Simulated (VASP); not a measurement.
**Geometry relaxation, with input and output: C (part 1 of 2)**

- system: C (P6₃/mmc, 4 atoms in the cell)
- method: Kohn-Sham DFT of a periodic cell, PBE with D3(BJ), VASP PAW PBE potentials, recommended, no spin polarisation (VASP 6.6.1)

The structure derives from an entry of the Crystallography Open Database.

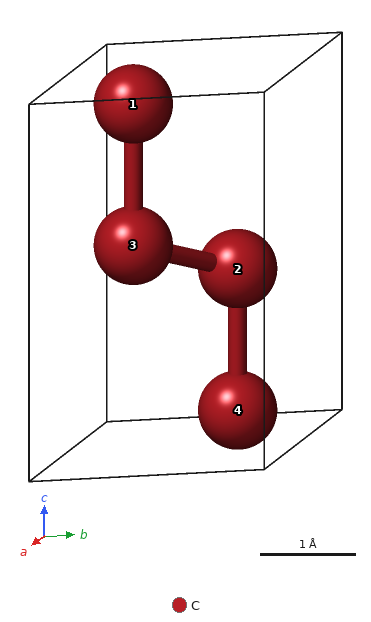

**Figure 1.** The starting structure (ball-and-stick view of the cell of the calculation, seen slightly off an axis; atoms are numbered from 1 in the order of the input). An atom can appear more than once, as a periodic image. Near neighbours in the periodic cell (some may lie outside the picture): C has 4 C at 1.54 Å.

INCAR
```
PREC = Accurate
ENCUT = 600
EDIFF = 1E-6
ISMEAR = 0
SIGMA = 0.02
LREAL = F
LASPH = T
NELM = 100
ALGO = Normal
ISIF = 3
LWAVE = F
LCHARG = F
GGA = PE
IVDW = 12
IBRION = 2
NSW = 60
EDIFFG = -0.01
KPAR = 2
```

KPOINTS
```
Automatic mesh
0
Gamma
  10 10 6
```

POSCAR
```
C
1.0
    2.5221000000      0.0000000000      0.0000000000
   -1.2610500000      2.1842026709      0.0000000000
    0.0000000000      0.0000000000      4.1186000000
C
4
Direct
    0.6666666667      0.3333333333      0.9375000000
    0.3333333333      0.6666666667      0.4375000000
    0.6666666667      0.3333333333      0.5625000000
    0.3333333333      0.6666666667      0.0625000000
```

Launch command:
```bash
cat potpaw_PBE.64/C/POTCAR > POTCAR
mpirun -np 2 vasp_std > vasp.out
```

OSZICAR
```
N       E                     dE             d eps       ncg     rms          rms(c)
DAV:   1     0.378786842749E+02    0.37879E+02   -0.94533E+03  1344   0.145E+03
DAV:   2    -0.350807549487E+02   -0.72959E+02   -0.67711E+02  1932   0.235E+02
DAV:   3    -0.375234286937E+02   -0.24427E+01   -0.24280E+01  1772   0.398E+01
DAV:   4    -0.375464503135E+02   -0.23022E-01   -0.23001E-01  1640   0.422E+00
DAV:   5    -0.375469208674E+02   -0.47055E-03   -0.47018E-03  1772   0.521E-01    0.781E+00
DAV:   6    -0.365820940651E+02    0.96483E+00   -0.63737E-01  1464   0.646E+00    0.467E+00
DAV:   7    -0.362551980700E+02    0.32690E+00   -0.73835E-01  1540   0.714E+00    0.104E+00
DAV:   8    -0.362579537126E+02   -0.27556E-02   -0.13334E-02  1692   0.991E-01    0.571E-02
DAV:   9    -0.362580493250E+02   -0.95612E-04   -0.19945E-04  1620   0.137E-01    0.266E-02
DAV:  10    -0.362580935624E+02   -0.44237E-04   -0.42992E-05  1616   0.699E-02    0.322E-03
DAV:  11    -0.362580931065E+02    0.45584E-06   -0.78900E-07  1276   0.801E-03
   1 F= -.37023545E+02 E0= -.37023545E+02  d E =-.370235E+02
       N       E                     dE             d eps       ncg     rms          rms(c)
DAV:   1    -0.363011888392E+02   -0.43095E-01   -0.42407E+00  1552   0.201E+01    0.141E+00
DAV:   2    -0.362603861332E+02    0.40803E-01   -0.11751E-01  1664   0.333E+00    0.817E-01
DAV:   3    -0.362379370647E+02    0.22449E-01   -0.43883E-02  1660   0.207E+00    0.758E-02
DAV:   4    -0.362381867511E+02   -0.24969E-03   -0.37480E-03  1584   0.517E-01    0.508E-02
DAV:   5    -0.362381473013E+02    0.39450E-04   -0.12670E-04  1624   0.115E-01    0.118E-02
DAV:   6    -0.362381448481E+02    0.24531E-05   -0.17627E-05  1644   0.407E-02    0.310E-03
DAV:   7    -0.362381451149E+02   -0.26678E-06   -0.38789E-07   948   0.641E-03
   2 F= -.37012815E+02 E0= -.37012815E+02  d E =0.107299E-01
       N       E                     dE             d eps       ncg     rms          rms(c)
DAV:   1    -0.362959673556E+02   -0.57823E-01   -0.12541E+00  1532   0.109E+01    0.763E-01
DAV:   2    -0.362839895858E+02    0.11978E-01   -0.33502E-02  1664   0.178E+00    0.444E-01
DAV:   3    -0.362774200799E+02    0.65695E-02   -0.12520E-02  1636   0.112E+00    0.408E-02
DAV:   4    -0.362774976530E+02   -0.77573E-04   -0.11274E-03  1580   0.284E-01    0.282E-02
DAV:   5    -0.362774854569E+02    0.12196E-04   -0.40214E-05  1616   0.648E-02    0.729E-03
DAV:   6    -0.362774844983E+02    0.95854E-06   -0.58831E-06  1572   0.238E-02
   3 F= -.37046968E+02 E0= -.37046968E+02  d E =-.234228E-01
       N       E                     dE             d eps       ncg     rms          rms(c)
DAV:   1    -0.362775647040E+02   -0.79247E-04   -0.34608E-04  1552   0.181E-01    0.131E-02
DAV:   2    -0.362775611020E+02    0.36020E-05   -0.92427E-06  1652   0.298E-02    0.760E-03
DAV:   3    -0.362775591323E+02    0.19697E-05   -0.36822E-06  1580   0.192E-02    0.698E-04
DAV:   4    -0.362775591473E+02   -0.15010E-07   -0.31166E-07   756   0.485E-03
   4 F= -.37046960E+02 E0= -.37046960E+02  d E =-.234145E-01
       N       E                     dE             d eps       ncg     rms          rms(c)
DAV:   1    -0.362766950970E+02    0.86404E-03   -0.83329E-03  1436   0.869E-01    0.296E-02
DAV:   2    -0.362766935826E+02    0.15144E-05   -0.11537E-04  1664   0.973E-02    0.174E-02
DAV:   3    -0.362766881703E+02    0.54123E-05   -0.14040E-05  1568   0.354E-02    0.321E-03
DAV:   4    -0.362766881579E+02    0.12434E-07   -0.74455E-07   908   0.830E-03
   5 F= -.37046927E+02 E0= -.37046927E+02  d E =0.329488E-04
       N       E                     dE             d eps       ncg     rms          rms(c)
DAV:   1    -0.362772643342E+02   -0.57616E-03   -0.31685E-03  1436   0.536E-01    0.181E-02
DAV:   2    -0.362772635026E+02    0.83163E-06   -0.43699E-05  1668   0.599E-02    0.107E-02
DAV:   3    -0.362772609505E+02    0.25521E-05   -0.52405E-06  1572   0.216E-02    0.199E-03
DAV:   4    -0.362772609375E+02    0.12945E-07   -0.27483E-07   784   0.505E-03
   6 F= -.37046982E+02 E0= -.37046982E+02  d E =-.221080E-04
```

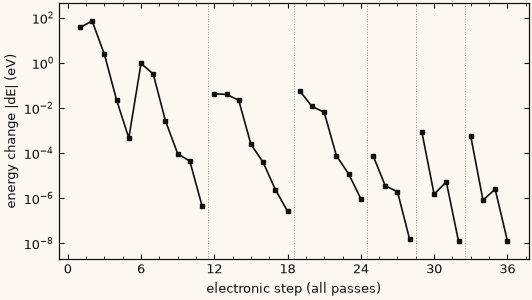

**Figure 2.** Convergence of the self-consistent field: energy change |dE| against the electronic step. Each stretch between dotted lines is the SCF of one geometry step of a relaxation. The 6 ionic steps take 4 to 11 electronic steps each. The density is held fixed in the first few steps, and dE rises again when its update begins.

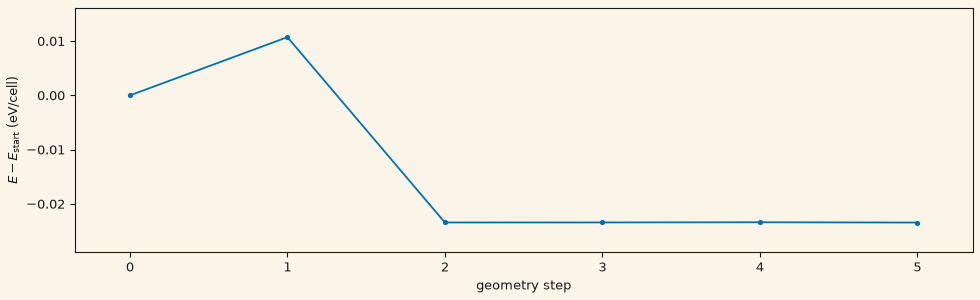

**Figure 3.** Progress of the relaxation, step by step (steps are counted from 0).

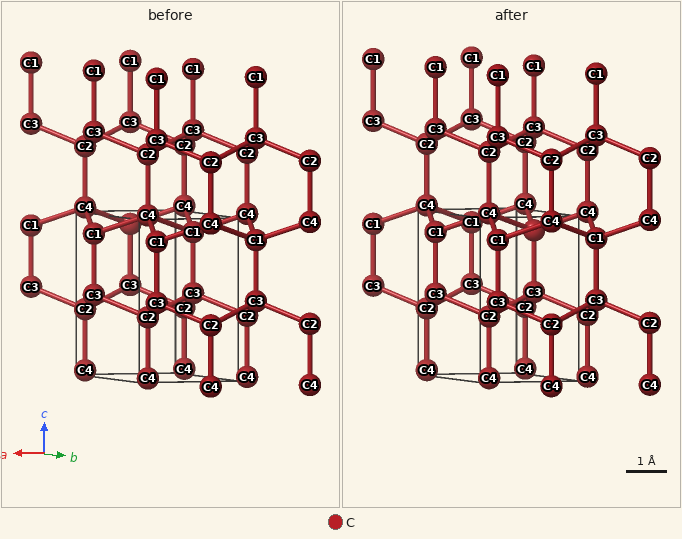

**Figure 4.** Before (left) and after (right) the relaxation, at one scale (ball-and-stick view of the cell of the calculation, repeated 2 × 3 × 2, seen at an oblique angle). No atom moves by more than 0.005 Å relative to the cell. The drawn cell changes as follows: a = b 2.522 → 2.502 Å (−0.8 %), c 4.119 → 4.163 Å (+1.1 %); the volume changes by −0.6 %. Among the contacts that change: C1–C3 1.544 → 1.559 Å, C1–C4 1.544 → 1.536 Å. The space group stays P6_3/mmc (No. 194). The energy falls by 23.4 meV per cell of the calculation in 5 geometry steps. The largest force component goes from 0.039 to 0.0028 eV/Å. (Atoms are counted from 1 in the order of the input.)

Parts of OUTCAR
```
PREC = Accurate
   ENCUT = 600
   EDIFF = 1E-6
   ISMEAR = 0
   LREAL = F
   LASPH = T
   NELM = 100
   ISIF = 3
   GGA = PE
   IVDW = 12
   IBRION = 2
   NSW = 60
   EDIFFG = -0.01
 IVDW          = 12
 VDW_S6        =  1.00000000  s6, scaling of the dipole-dipole dispersion
 VDW_S8        =  0.78750002  s8, scaling of the dipole-quadrupole dispersion
 VDW_A1        =  0.42890000  a1, scaling of the critical radii
 VDW_A2        =  4.44070005  a2, offset of the critical radii
 VDW_RADIUS    = 50.20216178  two-body interaction cutoff (in Angstroms)
 VDW_CNRADIUS  = 21.16708996  CN, coordination number cutoff (in Angstroms)

 ion  position               nearest neighbor table
   1  0.667  0.333  0.938-   4 1.54   4 1.54   4 1.54   3 1.54
   2  0.333  0.667  0.438-   3 1.54   3 1.54   3 1.54   4 1.54
   3  0.667  0.333  0.562-   2 1.54   2 1.54   2 1.54   1 1.54
   4  0.333  0.667  0.062-   1 1.54   1 1.54   1 1.54   2 1.54

  LATTYP: Found a hexagonal cell.
 ALAT       =     2.5221000000
 C/A-ratio  =     1.6330042425

  Lattice vectors:

 A1 = (   2.5221000000,   0.0000000000,   0.0000000000)
 A2 = (  -1.2610500000,   2.1842026709,   0.0000000000)
 A3 = (   0.0000000000,   0.0000000000,   4.1186000000)

Analysis of symmetry for initial positions (statically):
=====================================================================
 Subroutine PRICEL returns:
 Original cell was already a primitive cell.

 Routine SETGRP: Setting up the symmetry group for a
 hexagonal supercell.

 Subroutine GETGRP returns: Found 24 space group operations
 (whereof 12 operations were pure point group operations)
 out of a pool of 24 trial point group operations.

The static configuration has the point symmetry D_3d.
 The point group associated with its full space group is D_6h.

Analysis of symmetry for dynamics (positions and initial velocities):
=====================================================================
 Subroutine PRICEL returns:
 Original cell was already a primitive cell.

 Routine SETGRP: Setting up the symmetry group for a
 hexagonal supercell.

 Subroutine GETGRP returns: Found 24 space group operations
 (whereof 12 operations were pure point group operations)
 out of a pool of 24 trial point group operations.

The dynamic configuration has the point symmetry D_3d.
 The point group associated with its full space group is D_6h.

 Subroutine INISYM returns: Found 24 space group operations
 (whereof 12 operations are pure point group operations),
 and found     1 'primitive' translations

----------------------------------------------------------------------------------------

                                     Primitive cell

  volume of cell :      22.6885

  direct lattice vectors                    reciprocal lattice vectors
     2.522100000  0.000000000  0.000000000     0.396494984  0.228916486  0.000000000
    -1.261050000  2.184202671  0.000000000     0.000000000  0.457832972  0.000000000
     0.000000000  0.000000000  4.118600000     0.000000000  0.000000000  0.242800952

  length of vectors
     2.522100000  2.522100000  4.118600000     0.457832972  0.457832972  0.242800952

  position of ions in fractional coordinates (direct lattice)
     0.666666667  0.333333333  0.937500000
     0.333333333  0.666666667  0.437500000
     0.666666667  0.333333333  0.562500000
     0.333333333  0.666666667  0.062500000

  ion indices of the primitive-cell ions
   primitive index   ion index
                 1           1
                 2           2
                 3           3
                 4           4

----------------------------------------------------------------------------------------

 KPOINTS: Automatic mesh

Automatic generation of k-mesh.
 Grid dimensions read from file:
 generate k-points for:   10   10    6

 Generating k-lattice:

  Cartesian coordinates                     Fractional coordinates (reciprocal lattice)
     0.039649498  0.022891649  0.000000000     0.100000000  0.000000000  0.000000000
     0.000000000  0.045783297  0.000000000     0.000000000  0.100000000  0.000000000
     0.000000000  0.000000000  0.040466825     0.000000000  0.000000000  0.166666667

  Length of vectors
     0.045783297  0.045783297  0.040466825

  Shift w.r.t. Gamma in fractional coordinates (k-lattice)
     0.000000000  0.000000000  0.000000000

 Subroutine IBZKPT returns following result:
 ===========================================

 Found     56 irreducible k-points:

 Following reciprocal coordinates:
            Coordinates               Weight
  0.000000  0.000000  0.000000      1.000000
  0.100000  0.000000  0.000000      6.000000
  0.200000  0.000000  0.000000      6.000000
  0.300000  0.000000  0.000000      6.000000
  0.400000  0.000000  0.000000      6.000000
  0.500000  0.000000  0.000000      3.000000
  0.100000  0.100000  0.000000      6.000000
  0.200000  0.100000  0.000000     12.000000
  0.300000  0.100000  0.000000     12.000000
  0.400000  0.100000  0.000000     12.000000
  0.200000  0.200000  0.000000      6.000000
  0.300000  0.200000  0.000000     12.000000
  0.400000  0.200000  0.000000      6.000000
  0.300000  0.300000  0.000000      6.000000
  0.000000  0.000000  0.166667      2.000000
  0.100000  0.000000  0.166667     12.000000
  0.200000  0.000000  0.166667     12.000000
  0.300000  0.000000  0.166667     12.000000
  0.400000  0.000000  0.166667     12.000000
  0.500000  0.000000  0.166667      6.000000
  0.100000  0.100000  0.166667     12.000000
  0.200000  0.100000  0.166667     24.000000
  0.300000  0.100000  0.166667     24.000000
  0.400000  0.100000  0.166667     24.000000
 [... further k-points ...]
   k-points           NKPTS =     56   k-points in BZ     NKDIM =     56   number of bands    NBANDS=     12
   number of dos      NEDOS =    301   number of ions     NIONS =      4
   total plane-waves  NPLWV =  14400
   dimension x,y,z NGX =    20 NGY =   20 NGZ =   36
   dimension x,y,z NGXF=    40 NGYF=   40 NGZF=   72
   ions per type =               4
   NGX,Y,Z   is equivalent  to a cutoff of  13.18, 13.18, 14.53 a.u.
   NGXF,Y,Z  is equivalent  to a cutoff of  26.37, 26.37, 29.06 a.u.
 SYSTEM =  unknown system
   PREC   = accura    normal or accurate (medium, high low for compatibility)
   ISTART =      0    job   : 0-new  1-cont  2-samecut
   ICHARG =      2    charge: 1-file 2-atom 10-const
   ISPIN  =      1    spin polarized calculation?
   LNONCOLLINEAR =      F non collinear calculations
   LSORBIT =      F    spin-orbit coupling
   LASPH  =      T    aspherical Exc in radial PAW
   ENCUT  =  600.0 eV  44.10 Ry    6.64 a.u.   5.04  5.04  8.23*2*pi/ulx,y,z
   NELM   =    100;   NELMIN=  2; NELMDL= -5     # of ELM steps
   EDIFF  = 0.1E-05   stopping-criterion for ELM
   LREAL  =      F    real-space projection
   EDIFFG = -.1E-01   stopping-criterion for IOM
   NSW    =     60    number of steps for IOM
   IBRION =      2    ionic relax: 0-MD 1-quasi-New 2-CG
   NFREE  =      1    steps in history (QN), initial steepest desc. (CG)
   ISIF   =      3    stress and relaxation
   ISYM   =      2    0-nonsym 1-usesym 2-fastsym
   POTIM  = 0.5000    time-step for ionic-motion
   TEBEG  =    0.0;   TEEND  =   0.0 temperature during run
   PSTRESS=    0.0 pullay stress
   NELECT =      16.0000    total number of electrons
   NUPDOWN=      -1.0000    fix difference up-down
   EMIN   =  10.00;   EMAX   =-10.00  energy-range for DOS
   EFERMI =   0.00;   METHOD = LEGACY
   ISMEAR =     0;   SIGMA  =   0.02  broadening in eV -4-tet -1-fermi 0-gaus
   EFERMI_NEDOS =   21; number of points for ismear=-14 and -15
   IALGO  =     38    algorithm
   IMIX   =      4    mixing-type and parameters
     AMIX     =   0.40;   BMIX     =  1.00
     AMIX_MAG =   1.60;   BMIX_MAG =  1.00
  volume/ion in A,a.u.               =       5.67        38.28
  Fermi-wavevector in a.u.,A,eV,Ry     =   1.457180  2.753671 28.890252  2.123374
  Thomas-Fermi vector in A             =   2.574012
   LORBIT       =      0    0 simple, 1 ext, 2 COOP (PROOUT), +10 PAW based schemes
   GGA     = PE    functional components
   LHFCALC =     F    Hartree Fock is set to
   AEXX    =    0.0000 exact exchange contribution
   IVDW    =    12    specifies the selected vdW correction
   LEPSILON=     F    determine dielectric tensor
   LRPA    =     F    only Hartree local field effects (RPA)
 conjugate gradient relaxation of ions
 non-spin polarized calculation
 Gauss-broadening in eV      SIGMA  =   0.02
  energy-cutoff  :      600.00
  volume of cell :       22.69
 maximum number of plane-waves:       774
   NGX = 11   NGY = 11   NGZ = 17

--------------------------------------- Ionic step        1  -------------------------------------------

 number of electron      16.0000000 magnetization

 Free energy of the ion-electron system (eV)
  ---------------------------------------------------
  ext. energy  EPLUGINS =         0.00000000
  ---------------------------------------------------
  free energy    TOTEN  =       -36.25809311 eV

  energy without entropy =      -36.25809311  energy(sigma->0) =      -36.25809311

------------------------ aborting loop because EDIFF is reached ----------------------------------------

 Edisp (eV)   -0.76545

 E8    (eV) :    -0.2205

  FORCE on cell =-STRESS in cart. coord.  units (eV):
  Direction    XX          YY          ZZ          XY          YZ          ZX
  --------------------------------------------------------------------------------------
  -------------------------------------------------------------------------------------
  Total      -1.48907    -1.48907     2.03246     0.00000    -0.00000    -0.00000
  in kB    -105.15278  -105.15278   143.52501     0.00000    -0.00000    -0.00000
  external pressure =      -22.26 kB  Pullay stress =        0.00 kB

 VOLUME and BASIS-vectors are now :
 -----------------------------------------------------------------------------
  energy-cutoff  :      600.00
  volume of cell :       22.69
      direct lattice vectors                 reciprocal lattice vectors
     2.522100000  0.000000000  0.000000000     0.396494984  0.228916486  0.000000000
    -1.261050000  2.184202671  0.000000000     0.000000000  0.457832972  0.000000000
     0.000000000  0.000000000  4.118600000     0.000000000  0.000000000  0.242800952

 POSITION                                       TOTAL-FORCE (eV/Angst)
 -----------------------------------------------------------------------------------
      1.26105      0.72807      3.86119         0.000000      0.000000     -0.038903
     -0.00000      1.45614      1.80189         0.000000      0.000000     -0.038903
      1.26105      0.72807      2.31671         0.000000      0.000000      0.038903
     -0.00000      1.45614      0.25741        -0.000000     -0.000000      0.038903
```
